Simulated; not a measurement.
# Magnetic state of EuCd2As2 from several starts

Wanted: the moments of EuCd2As2 and the energy of each order that was tried.

Calculated with an electronic-structure code; PBEsol with U = 6 eV on Eu f; plane-wave spin-polarised DFT, collinear, default PAW files, self-consistent single point.

The experiments to compare with:

“Evidence of Ba substitution induced spin-canting in the magnetic Weyl semimetal EuCd2As2” (2020, arxiv:2005.05217) reports for EuCd2As2, trigonal, CaAl2Si2-type, by SQUID magnetisation (salt-flux grown crystal, 2 K): moment (saturated moment per Eu) about 7.65 μB [Field-saturated moment, above the ideal 7 muB of Eu2+; the paper also quotes 7.67 muB].

This is a report of a sequence of runs, with most program output left out.

## 1. Set-up

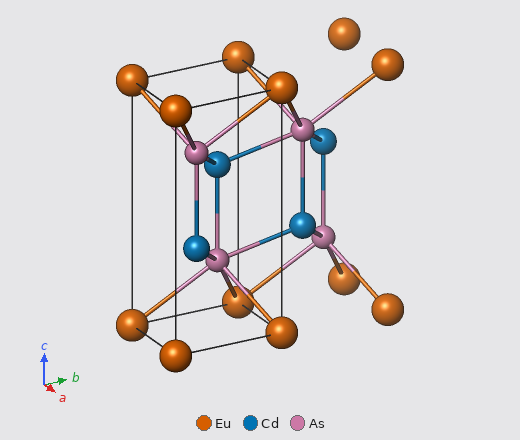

The starting structure, seen slightly off an axis (europium orange, cadmium blue, arsenic pink). 1×2×1 cells are drawn. Bonds to atoms that aren't drawn are left out. Some periodic images of atoms are drawn too.

## 2. Start 1: ferro +

The first start has every moment pointing the same way.

Input file input.yaml:

```yaml
crystal:
  lattice:
    - [4.4703698436, 0.0, 0.0]
    - [-2.2351849218, 3.8714538489, 0.0]
    - [0.0, 0.0, 7.27756699]
  atoms:
    - { symbol: Eu, position: [0.0, 0.0, 0.0], spin: 7.0 }
    - { symbol: Cd, position: [0.66666667, 0.33333333, 0.3652425] }
    - { symbol: Cd, position: [0.33333333, 0.66666667, 0.6347575] }
    - { symbol: As, position: [0.66666667, 0.33333333, 0.75573795] }
    - { symbol: As, position: [0.33333333, 0.66666667, 0.24426205] }
magnetization:
  spin_polarized: true
kpoints:
  mp_grid: { grid: [12, 12, 6] }
hamiltonian:
  xc: pbesol
  hubbard: { sites: [{ species: Eu, l: f, u_eff: 6.0 }] }
scf:
  occupations: { method: fermi_dirac, width: 0.15 }
  lower_state_search: "off"
checkpoint:
  write: ground.run
  compress: false
  write_wavefunctions: false
  write_every: 100000
```

Run with:

```sh
dft run input.yaml --threads 4 --pin off --max-ram 8192MiB --backend cpu --events-out ev --progress --plain --runs-dir out
```

Run time: 63 s. Hardware: 4 threads of Arm Neoverse V1, shared host; peak memory 1.4 GiB.

Site moment by atom:

```csv
atom,site moment (μB)
Eu1,6.90
Cd2,0.00
Cd3,0.00
As4,-0.03
As5,-0.03
```

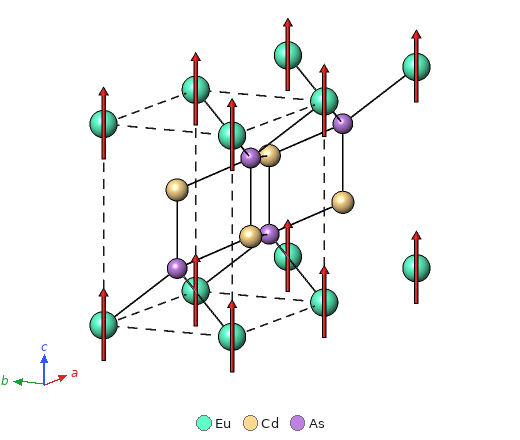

Site moment as arrows, the longest 6.90 μB. Up and down stand for the sign. Arrows give size and sign along the axis of quantisation, drawn up and down the page. Bonds to atoms that aren't drawn are left out. 2×1×1 cells are drawn. Some periodic images of atoms are drawn too.

The run ends ferromagnetic, with moments up to 6.90 μB.

## 3. Order 2, typed as antiferro q=(0,1/2,0) +−

Wavevectors q are in fractions of the reciprocal vectors of the first cell as typed.

Opposed moments come next; the k mesh has the same density, so that energies compare.

The cell is doubled to 10 atoms to hold this order.

input.yaml, the sections that differ from step 2:

```yaml
crystal:
  lattice:
    - [4.4703698436, 0.0, 0.0]
    - [-4.4703698436, 7.7429076978, 0.0]
    - [0.0, 0.0, 7.27756699]
  atoms:
    - { symbol: Eu, position: [0.0, 0.0, 0.0], spin: 7.0 }
    - { symbol: Eu, position: [0.0, 0.5, 0.0], spin: -7.0 }
    - { symbol: Cd, position: [0.66666667, 0.166666665, 0.3652425] }
    - { symbol: Cd, position: [0.66666667, 0.666666665, 0.3652425] }
    - { symbol: Cd, position: [0.33333333, 0.333333335, 0.6347575] }
    - { symbol: Cd, position: [0.33333333, 0.833333335, 0.6347575] }
    - { symbol: As, position: [0.66666667, 0.166666665, 0.75573795] }
    - { symbol: As, position: [0.66666667, 0.666666665, 0.75573795] }
    - { symbol: As, position: [0.33333333, 0.333333335, 0.24426205] }
    - { symbol: As, position: [0.33333333, 0.833333335, 0.24426205] }
kpoints:
  mp_grid: { grid: [12, 6, 6] }
# magnetization, hamiltonian, scf, checkpoint: as in step 2
```

Wall time 3.1 min (4 threads); peak memory 5.1 GiB.

Site moment by atom:

```csv
atom,site moment (μB)
Eu1,6.90
Eu2,-6.90
Cd3,0.00
Cd4,0.00
Cd5,0.00
Cd6,0.00
As7,0.00
As8,0.00
As9,0.00
As10,0.00
```

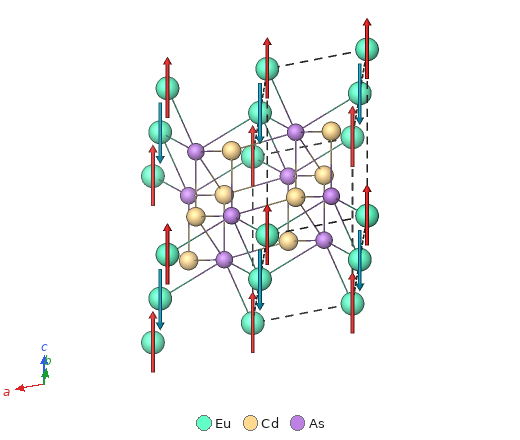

Site moment as arrows, the longest 6.90 μB. Up and down stand for the sign. Arrows give size and sign along the axis of quantisation, drawn up and down the page. The two directions have two colours. Bonds to atoms that aren't drawn are left out. 2×1×1 cells are drawn. Some periodic images of atoms are drawn too.

The run ends antiferromagnetic, with moments up to 6.90 μB, 0.379 meV an atom above the first run in free energy.

## 4. Energies of the orders

Lowest of the starts tried; no proof of the ground state. Ranking, by row:

```csv
typed order,final state,order kept,energy over the lowest (meV an atom),energy (meV a magnetic atom),largest moment (μB),net moment (μB a cell),atoms
ferro +,ferromagnetic,yes,0,0,6.898,6.995,5
"antiferro q=(0,1/2,0) +-",antiferromagnetic,yes,0.379,1.895,6.9,0,10
```

## 5. What came out

| Property | Result |
| --- | --- |
| lowest state found | ferromagnetic (typed ferro +) |
| largest site moment in that state | 6.90 μB |
| net moment a cell in that state | 6.99 μB |
| next state | antiferromagnetic, 1.90 meV a magnetic atom higher |

Of the runs that finished, the ferromagnetic state from the start «ferro +» lies lowest, with moments up to 6.90 μB, 1.9 meV a magnetic atom below the next, an antiferromagnetic state. The two lowest states lie so close that the mesh, the functional or spin–orbit coupling could swap them. The moments on Eu change by no more than 1 % between the orders, so they keep their size.

Caveats: Only free energies at a smearing of 0.15 eV are compared; with states at the Fermi level the differences shift at zero width. Only 2 distinct collinear end states were compared; further patterns, canted and longer-period orders are not in the ranking. Computed site moments are spin alone, and a bulk measurement is set against the net moment of the parallel state; measured ones hold the orbital part as well. The cell is a computed entry of a database, at its computed volume; whether it is the phase that this substance takes at low temperature was not checked, so the results belong to this structure alone. The program's own search for lower states was off in the run that this rests on. The 4f shell is half filled, so it carries no orbital moment to first order.

Calculation against experiment:

| quantity | measured | PBEsol with U = 6 eV on Eu f |
| --- | --- | --- |
| moment (net of the parallel state, a Eu) (μB) | 7.65 | 6.99 (-8.6 %) |

Measured values from arxiv:2005.05217 (2020).

How well it matches: The moment is off by -8.6 %. No cell relaxation is part of this session.

[Logs and program files are shortened in this print: banners, set-up blocks, solver, clock and traceback lines can be left out without a mark of their own.]

[Logs are printed without paths, hosts, clocks, repeated set-up lines and the standing remarks that a program may print on its own settings, such as how far it seeks lower states.]

[Hosts, paths, dates, database ids (printed as entryN), source tags and the programs' standing remarks are cut or masked in the printed files.]

[Where a cell is said to come from a database of computed structures, the database is the Materials Project.]
